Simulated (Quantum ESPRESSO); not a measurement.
# Match the bands to the compounds

MoS₂ and WS₂ in one structure type (P6₃/mmc), both calculated in Quantum ESPRESSO with the PBE functional. They differ in one element alone, Mo and W, which stand in one column of the periodic table. Each panel has its zero at its own valence-band top.

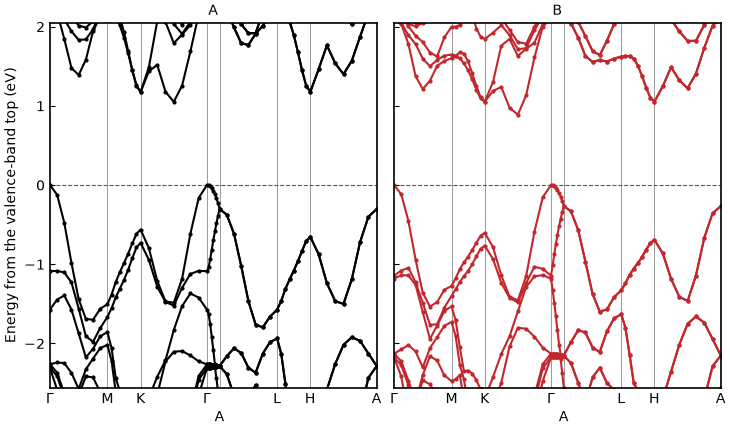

**Which panel shows which compound? The gap rises down the column in these runs.**

A is WS₂ and B is MoS₂.

```
compound  a (Å)  gap on the path (eV)      kind  valence top                               conduction bottom
    MoS₂   3.17                  0.89  indirect            Γ  between Γ and K (about 50 % of the way from Γ)
     WS₂   3.18                  1.05  indirect            Γ  between K and Γ (about 50 % of the way from K)
```

Both gaps are indirect on this path. Spin–orbit coupling is left out, which matters most for the heaviest of them.

Wall times in the study that this comes from, which may hold more runs than are used here (Quantum ESPRESSO's pw.x, PBE, 6 atoms), on shared hosts:

| run | formula | k-mesh | cutoff | hardware | wall time |
| --- | --- | --- | --- | --- | --- |
| SCF | MoS2 | 6×6×2 | 72 Ry | 16 MPI ranks of Arm Neoverse V2 | 7.7 s |
| bands at fixed density | MoS2 | – | 72 Ry | 16 MPI ranks of Arm Neoverse V2 | 9 s |
| SCF | WS2 | 6×6×2 | 62 Ry | 8 MPI ranks of AMD EPYC 7R43 (Zen 3) | 20 s |
| bands at fixed density | WS2 | – | 62 Ry | 8 MPI ranks of AMD EPYC 7R43 (Zen 3) | 24 s |

Each time is that of one step. Some steps read the files of earlier runs, which need not all be listed here.

[This study's Quantum ESPRESSO runs used version 7.5.]
